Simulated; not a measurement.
Single-point calculation of MgCo2 (part 1 of 2)

System: MgCo2 (P6₃/mmc, 12 atoms in the cell).
Method: DFT, r2SCAN, plane waves, PAW, spin-polarised.

The structure derives from a Materials Project entry. Figures and captions count atoms from 1; the log counts them from 0 in places.

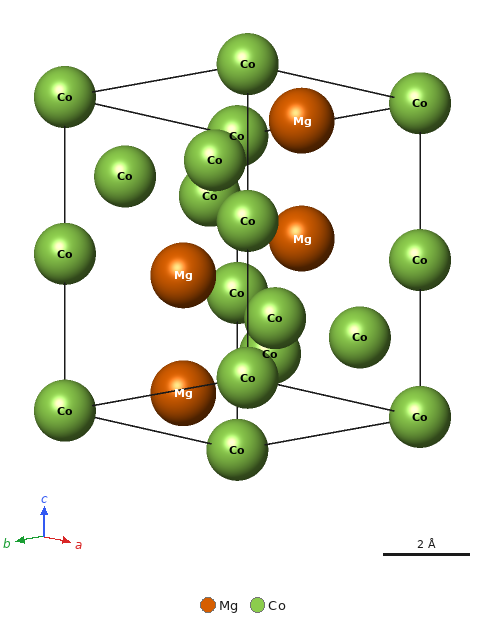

Figure 1. The structure (spheres-only view of the cell of the calculation, seen at an oblique angle).

### Key numbers

| quantity | value |
| --- | --- |
| outcome | converged |
| space group (tolerance 0.01 Å) | P6₃/mmc (194) |
| electrons treated | 176 |
| free energy | −48757.8173 eV |
| Fermi energy | 13.601 eV |
| gap on the k-point mesh | none (metallic) |
| net moment of the cell | 12.96 μB |
| integrated absolute moment | 16.68 μB |
| pressure | 0.02 GPa |
| largest force (length of the vector) | 0.005 eV/Å |
| hardware | 4 threads of Intel Xeon (Granite Rapids), 192 GiB of memory available, shared host |
| wall time | 1.7 min (CPU time 6.5 min) |
| peak memory | 2.9 GiB |

Settings chosen away from the usual ones: basis.xc_grid set to 3. Warnings of the run: the state was not tested for a lower one.

### The input
```yaml
crystal:
  lattice:
    - [4.8219491827, 0.0, 0.0]
    - [-2.4109745914, 4.175930488, 0.0]
    - [0.0, 0.0, 7.8689831921]
  atoms:
    - { symbol: Mg, position: [0.3333333333, 0.6666666667, 0.0620690719], spin: -0.12 }
    - { symbol: Mg, position: [0.3333333333, 0.6666666667, 0.4379309281], spin: -0.12 }
    - { symbol: Mg, position: [0.6666666667, 0.3333333333, 0.5620690719], spin: -0.12 }
    - { symbol: Mg, position: [0.6666666667, 0.3333333333, 0.9379309281], spin: -0.12 }
    - { symbol: Co, position: [0.0, 0.0, 0.0], spin: 2.02 }
    - { symbol: Co, position: [0.3388385072, 0.1694192536, 0.25], spin: 1.96 }
    - { symbol: Co, position: [0.8305807464, 0.1694192536, 0.25], spin: 1.96 }
    - { symbol: Co, position: [0.8305807464, 0.6611614928, 0.25], spin: 1.96 }
    - { symbol: Co, position: [0.0, 0.0, 0.5], spin: 2.02 }
    - { symbol: Co, position: [0.1694192536, 0.3388385072, 0.75], spin: 1.96 }
    - { symbol: Co, position: [0.1694192536, 0.8305807464, 0.75], spin: 1.96 }
    - { symbol: Co, position: [0.6611614928, 0.8305807464, 0.75], spin: 1.96 }
basis:
  ecutwfc: 500
  xc_grid: 3
kpoints:
  mp_grid: { grid: [12, 12, 6] }
hamiltonian:
  xc: r2scan
scf:
  occupations: { method: gaussian, width: 0.1 }
output:
  forces: true
  eigenvalues: true
  stress: true
magnetization:
  spin_polarized: true
```

Launched with:
```bash
dft run input.yaml --threads 4 --pin off --max-ram 10240MiB --backend cpu --events-out ev --progress --plain --runs-dir out
```

### Output
```
Engine: dft, x86_64-unknown-linux-gnu
Pseudopotentials: kind: paw
Pseudopotential: Mg, paw, valence charge 10, recommended cutoff 500 eV (meta_gga), Mg.paw
Pseudopotential: Co, paw, valence charge 17, recommended cutoff 500 eV (meta_gga), Co.paw
Functional definition: r2SCAN
  parameter k0 = 0.174
  parameter k1 = 0.065
  parameter a1 = 4.9479
  exchange = r2scan_x(k0 = k0, k1 = k1, a1 = a1)
  correlation = r2scan_c
Crystal: 12 atoms, lattice volume = 158.451 Å³
Basis set: ecut = 500 eV, 3995 PW (Γ), exchange–correlation on 108×108×180 points (27 copies of the dense FFT grid, shifted against one another)
Bands: 116, of which v1, the nominal top of the filled ones, is band 88 counted from 1 (87 counted from 0)
Symmetry: 24 space group operations
Space group: P63/mmc (ITA 194), of the structure as read, at distance tolerance 5.4e-5 Å
Magnetic group: BNS 194.263 (UNI 1493), of the structure as read, at distance tolerance 5.4e-5 Å
k-points: 76 of 864
Non-local potential: Mg, projectors of the file, l = 0: 3, l = 1: 2, l = 2: 1
Non-local potential: Co, projectors of the file, l = 0: 3, l = 1: 2, l = 2: 3, l = 3: 1
PAW form: soft (Blöchl's): semilocal exchange-correlation on the pseudo side does not see the compensation charge
PAW frozen core: Mg, regenerated for the run's functional (the file was generated under x = pbe(κ = 0.804, μ = 0.2195149727645171), c = pbe(β = 0.06672455060314922))
PAW frozen core: Co, regenerated for the run's functional (the file was generated under x = pbe(κ = 0.804, μ = 0.2195149727645171), c = pbe(β = 0.06672455060314922))
PAW one-centre angular grid: Mg, 302 points (default); XC on 224 Gauss nodes
PAW one-centre angular grid: Co, 590 points (default); XC on 160 Gauss nodes
Initial density: superposition of atomic densities (chi_scale 0.1, normalization cell, long waves kept (reshape's long-wave potential 0.00 eV rms))
Starting moments: Σ|m| = 16.28 μB on 12 of 12 sites
Initial wavefunctions: pseudopotential atomic-orbital guess
Functional: x = r2scan, c = r2scan; τ floored in thin density (d = 2e-4 eV/Å³)
SCF iter   1: F=—  HF=-48756.383860 eV  |F-HF|=—  |Δ(HF+E_count)|=         —  Δρ=9.27e-2 (↑3.53e-2 ↓9.27e-2)  dr2=1.39e1  dr2_τ=7.83e-2  dr2_m=1.55e0  M=15.086 μB ∫|m|=16.607 μB  β_m=1.00  ethr=3.10e-3  ⟨swp⟩=5.7  Hψ=60646  notcnv=0  defer=342
Mixer restart at iter 1: flushing history
preconditioner: auto → Kerker (q_TF=auto, 2.776 Å⁻¹)  [metal: Δε(μ)=0.002 eV  Ē_g=7.984 eV  σ=0.100 eV  W_gap=0.01  n_scr=54 (ndim 8)  ℏωp=26.4 eV  f_vac=0.000  D(μ)=9.07/eV (n_scr^D=98)]
spin=Collinear: Kerker preconditioning applied to the charge; magnetization (m = ρ↑ − ρ↓) channel mixes plain (no charge-response kernel on spin).
SCF iter   2: F=—  HF=-48752.071604 eV  |F-HF|=—  |Δ(HF+E_count)|=    4.31e0  Δρ=1.93e-2 (↑1.14e-2 ↓1.93e-2)  dr2=1.13e0  dr2_τ=1.12e-1  dr2_m=7.07e-2  M=14.300 μB ∫|m|=17.119 μB  β_m=1.00  ethr=3.10e-3  ⟨swp⟩=2.3  Hψ=28176  notcnv=0  defer=2308  κ⁻¹=1.0e0(r=1)
SCF iter   3: F=—  HF=-48754.226711 eV  |F-HF|=—  |Δ(HF+E_count)|=    2.16e0  Δρ=1.28e-2 (↑1.06e-2 ↓1.28e-2)  dr2=1.10e0  dr2_τ=5.02e-3  dr2_m=5.58e-3  M=13.802 μB ∫|m|=17.206 μB  β_m=1.00  ethr=6.40e-4  ⟨swp⟩=2.0  Hψ=20718  notcnv=0  defer=2329  κ⁻¹=1.6e-2(r=2)
SCF iter   4: F=—  HF=-48755.596872 eV  |F-HF|=—  |Δ(HF+E_count)|=    1.37e0  Δρ=1.15e-2 (↑9.53e-3 ↓1.15e-2)  dr2=1.08e0  dr2_τ=2.69e-3  dr2_m=3.49e-3  M=13.606 μB ∫|m|=17.123 μB  β_m=1.00  ethr=6.27e-4  ⟨swp⟩=2.0  Hψ=19477  notcnv=0  defer=2329  κ⁻¹=9.9e-4(r=3)
SCF iter   5: F=—  HF=-48757.946498 eV  |F-HF|=—  |Δ(HF+E_count)|=    2.35e0  Δρ=6.76e-3 (↑6.32e-3 ↓6.76e-3)  dr2=7.42e-1  dr2_τ=2.23e-3  dr2_m=5.29e-4  M=13.055 μB ∫|m|=16.742 μB  β_m=1.00  ethr=6.13e-4  ⟨swp⟩=2.6  Hψ=31358  notcnv=0  defer=2322  κ⁻¹=1.1e-4(r=4)
SCF iter   6: F=—  HF=-48757.761159 eV  |F-HF|=—  |Δ(HF+E_count)|=   1.85e-1  Δρ=8.95e-3 (↑6.20e-3 ↓8.95e-3)  dr2=1.77e-1  dr2_τ=1.63e-3  dr2_m=4.63e-3  M=12.826 μB ∫|m|=16.296 μB  β_m=1.00  ethr=4.21e-4  ⟨swp⟩=2.0  Hψ=26264  notcnv=0  defer=2423  κ⁻¹=1.4e-5(r=5)
SCF iter   7: F=—  HF=-48757.644383 eV  |F-HF|=—  |Δ(HF+E_count)|=         —  Δρ=8.22e-3 (↑5.05e-3 ↓8.22e-3)  dr2=1.51e-1  dr2_τ=1.30e-3  dr2_m=5.40e-3  M=12.753 μB ∫|m|=16.490 μB  β_m=1.00  ethr=1.00e-4  ⟨swp⟩=2.1  Hψ=22538  notcnv=0  defer=2421
Mixer restart at iter 7: flushing history
SCF iter   8: F=—  HF=-48757.732482 eV  |F-HF|=—  |Δ(HF+E_count)|=   8.81e-2  Δρ=6.88e-3 (↑4.82e-3 ↓6.88e-3)  dr2=1.38e-1  dr2_τ=2.19e-3  dr2_m=1.79e-3  M=12.843 μB ∫|m|=16.557 μB  β_m=1.00  ethr=8.57e-5  ⟨swp⟩=1.6  Hψ=18780  notcnv=0  defer=2419  κ⁻¹=1.0e0(r=1)
SCF iter   9: F=—  HF=-48757.817252 eV  |F-HF|=—  |Δ(HF+E_count)|=   8.48e-2  Δρ=3.75e-3 (↑3.02e-3 ↓3.75e-3)  dr2=6.80e-2  dr2_τ=8.13e-4  dr2_m=2.55e-4  M=12.947 μB ∫|m|=16.668 μB  β_m=1.00  ethr=7.83e-5  ⟨swp⟩=2.4  Hψ=26709  notcnv=0  defer=2421  κ⁻¹=1.3e-1(r=2)
SCF iter  10: F=—  HF=-48757.817308 eV  |F-HF|=—  |Δ(HF+E_count)|=   5.60e-5  Δρ=1.14e-3 (↑1.13e-3 ↓1.14e-3)  dr2=8.20e-3  dr2_τ=8.75e-5  dr2_m=4.36e-5  M=12.979 μB ∫|m|=16.731 μB  β_m=1.00  ethr=3.86e-5  ⟨swp⟩=2.1  Hψ=24899  notcnv=0  defer=2421  κ⁻¹=8.8e-3(r=3)
SCF iter  11: F=—  HF=-48757.814780 eV  |F-HF|=—  |Δ(HF+E_count)|=   2.53e-3  Δρ=5.82e-4 (↑5.24e-4 ↓5.82e-4)  dr2=1.96e-3  dr2_τ=7.97e-6  dr2_m=1.94e-5  M=12.942 μB ∫|m|=16.673 μB  β_m=1.00  ethr=4.66e-6  ⟨swp⟩=2.0  Hψ=33999  notcnv=0  defer=2421  κ⁻¹=3.0e-3(r=4)
SCF iter  12: F=—  HF=-48757.816089 eV  |F-HF|=—  |Δ(HF+E_count)|=   1.31e-3  Δρ=2.88e-4 (↑2.30e-4 ↓2.88e-4)  dr2=2.09e-4  dr2_τ=2.76e-6  dr2_m=3.28e-6  M=12.950 μB ∫|m|=16.669 μB  β_m=1.00  ethr=1.11e-6  ⟨swp⟩=2.0  Hψ=23066  notcnv=0  defer=2424  κ⁻¹=9.0e-4(r=5)
SCF iter  13: F=—  HF=-48757.816806 eV  |F-HF|=—  |Δ(HF+E_count)|=   7.18e-4  Δρ=2.20e-4 (↑1.67e-4 ↓2.20e-4)  dr2=9.35e-5  dr2_τ=1.53e-6  dr2_m=3.47e-6  M=12.956 μB ∫|m|=16.672 μB  β_m=1.00  ethr=1.18e-7  ⟨swp⟩=2.0  Hψ=23313  notcnv=0  defer=2421  κ⁻¹=2.0e-4(r=6)
SCF iter  14: F=—  HF=-48757.817118 eV  |F-HF|=—  |Δ(HF+E_count)|=   3.12e-4  Δρ=1.55e-4 (↑9.95e-5 ↓1.55e-4)  dr2=4.43e-5  dr2_τ=7.39e-7  dr2_m=2.44e-6  M=12.964 μB ∫|m|=16.679 μB  β_m=1.00  ethr=5.31e-8  ⟨swp⟩=2.0  Hψ=31111  notcnv=0  defer=2421  κ⁻¹=2.7e-5(r=7)
SCF iter  15: F=—  HF=-48757.817154 eV  |F-HF|=—  |Δ(HF+E_count)|=   3.57e-5  Δρ=1.24e-4 (↑8.04e-5 ↓1.24e-4)  dr2=3.08e-5  dr2_τ=3.35e-7  dr2_m=1.05e-6  M=12.964 μB ∫|m|=16.680 μB  β_m=1.00  ethr=2.51e-8  ⟨swp⟩=2.3  Hψ=24851  notcnv=0  defer=2421  κ⁻¹=2.0e-5(r=8)
SCF iter  16: F=—  HF=-48757.817234 eV  |F-HF|=—  |Δ(HF+E_count)|=   7.99e-5  Δρ=8.92e-5 (↑5.79e-5 ↓8.92e-5)  dr2=1.25e-5  dr2_τ=1.61e-7  dr2_m=5.24e-7  M=12.962 μB ∫|m|=16.678 μB  β_m=1.00  ethr=1.75e-8  ⟨swp⟩=2.0  Hψ=30984  notcnv=0  defer=2421  κ⁻¹=3.2e-6(r=8)
SCF iter  17: F=—  HF=-48757.817271 eV  |F-HF|=—  |Δ(HF+E_count)|=   3.75e-5  Δρ=7.41e-5 (↑4.91e-5 ↓7.41e-5)  dr2=6.05e-6  dr2_τ=1.19e-7  dr2_m=2.63e-7  M=12.961 μB ∫|m|=16.675 μB  β_m=1.00  ethr=7.11e-9  ⟨swp⟩=2.0  Hψ=27189  notcnv=0  defer=2421  κ⁻¹=4.5e-6(r=8)
SCF iter  18: F=—  HF=-48757.817302 eV  |F-HF|=—  |Δ(HF+E_count)|=   3.09e-5  Δρ=5.29e-5 (↑3.17e-5 ↓5.29e-5)  dr2=3.80e-6  dr2_τ=3.47e-8  dr2_m=2.51e-7  M=12.961 μB ∫|m|=16.674 μB  β_m=1.00  ethr=3.44e-9  ⟨swp⟩=2.0  Hψ=31037  notcnv=0  defer=2421  κ⁻¹=1.8e-5(r=8)
SCF iter  19: F=—  HF=-48757.817307 eV  |F-HF|=—  |Δ(HF+E_count)|=   4.47e-6  Δρ=4.10e-5 (↑2.53e-5 ↓4.10e-5)  dr2=1.92e-6  dr2_τ=2.56e-8  dr2_m=1.03e-7  M=12.962 μB ∫|m|=16.675 μB  β_m=1.00  ethr=2.16e-9  ⟨swp⟩=2.3  Hψ=30389  notcnv=0  defer=2421  κ⁻¹=6.9e-5(r=8)
SCF iter  20: F=—  HF=-48757.817320 eV  |F-HF|=—  |Δ(HF+E_count)|=   1.28e-5  Δρ=3.41e-5 (↑1.88e-5 ↓3.41e-5)  dr2=1.16e-6  dr2_τ=1.90e-8  dr2_m=1.72e-7  M=12.961 μB ∫|m|=16.674 μB  β_m=1.00  ethr=1.09e-9  ⟨swp⟩=2.0  Hψ=31101  notcnv=0  defer=2421  κ⁻¹=4.6e-4(r=8)
SCF iter  21: F=—  HF=-48757.817326 eV  |F-HF|=—  |Δ(HF+E_count)|=   6.74e-6  Δρ=2.52e-5 (↑1.30e-5 ↓2.52e-5)  dr2=9.47e-7  dr2_τ=1.25e-8  dr2_m=7.54e-8  M=12.961 μB ∫|m|=16.673 μB  β_m=1.00  ethr=6.57e-10  ⟨swp⟩=2.0  Hψ=31100  notcnv=0  defer=2421  κ⁻¹=3.4e-4(r=8)
SCF iter  22: F=—  HF=-48757.817329 eV  |F-HF|=—  |Δ(HF+E_count)|=   2.31e-6  Δρ=1.39e-5 (↑7.81e-6 ↓1.39e-5)  dr2=3.48e-7  dr2_τ=5.11e-9  dr2_m=1.85e-8  M=12.961 μB ∫|m|=16.673 μB  β_m=1.00  ethr=5.38e-10  ⟨swp⟩=2.0  Hψ=30999  notcnv=0  defer=2421  κ⁻¹=1.2e-3(r=8)
SCF iter  23: F=—  HF=-48757.817329 eV  |F-HF|=—  |Δ(HF+E_count)|=   8.14e-7  Δρ=4.29e-6 (↑3.74e-6 ↓4.29e-6)  dr2=4.33e-8  dr2_τ=1.28e-9  dr2_m=7.93e-10  M=12.961 μB ∫|m|=16.673 μB  β_m=1.00  ethr=1.98e-10  ⟨swp⟩=2.0  Hψ=31061  notcnv=0  defer=2421  κ⁻¹=3.0e-4(r=8)
SCF iter  24: F=—  HF=-48757.817329 eV  |F-HF|=—  |Δ(HF+E_count)|=   5.86e-8  Δρ=2.64e-6 (↑2.12e-6 ↓2.64e-6)  dr2=1.26e-8  dr2_τ=5.06e-10  dr2_m=7.31e-10  M=12.961 μB ∫|m|=16.673 μB  β_m=1.00  ethr=2.46e-11  ⟨swp⟩=2.0  Hψ=31152  notcnv=0  defer=2421  κ⁻¹=7.6e-5(r=8)
SCF iter  25: F=—  HF=-48757.817330 eV  |F-HF|=—  |Δ(HF+E_count)|=   7.34e-8  Δρ=1.23e-6 (↑1.04e-6 ↓1.23e-6)  dr2=3.02e-9  dr2_τ=1.02e-10  dr2_m=5.14e-11  M=12.961 μB ∫|m|=16.673 μB  β_m=1.00  ethr=7.15e-12  ⟨swp⟩=2.0  Hψ=31067  notcnv=0  defer=2421  κ⁻¹=3.6e-4(r=8)
SCF iter  26: F=-48757.817330 eV  HF=-48757.817330 eV  |F-HF|=6.18e-9  |Δ(HF+E_count)|=   2.10e-8  Δρ=2.38e-6 (↑1.03e-6 ↓2.38e-6)  dr2=1.13e-8  dr2_τ=5.19e-11  dr2_m=8.70e-10  M=12.961 μB ∫|m|=16.673 μB  ethr=1.72e-12  ⟨swp⟩=7.4  Hψ=78227  notcnv=0
SCF 1 converged in 26 iterations: F = -48757.817330 eV  dr2 = 1.13e-8
  greatest PAW one-centre occupation: 1.004 electrons in one spin orbital (limit 2), on the Co atom at site 8 (counted from 0), in its partial waves of l = 1
```

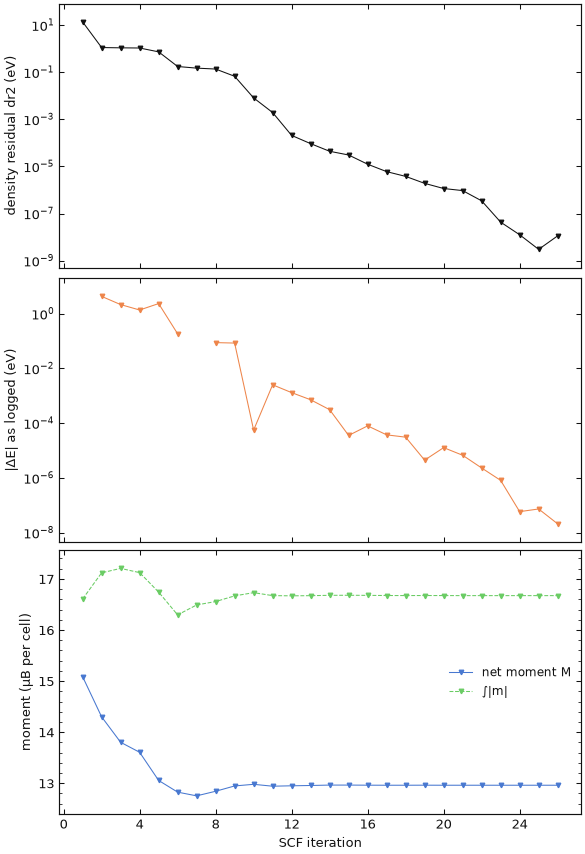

Figure 2. Convergence of the self-consistent field: density residual dr2, size of the energy change and magnetic moment against the SCF iteration. The residual comes down, with one marked jump up, by a factor of about 4, at step 26. The net moment goes from 15.1 to 13.0 μB per cell.
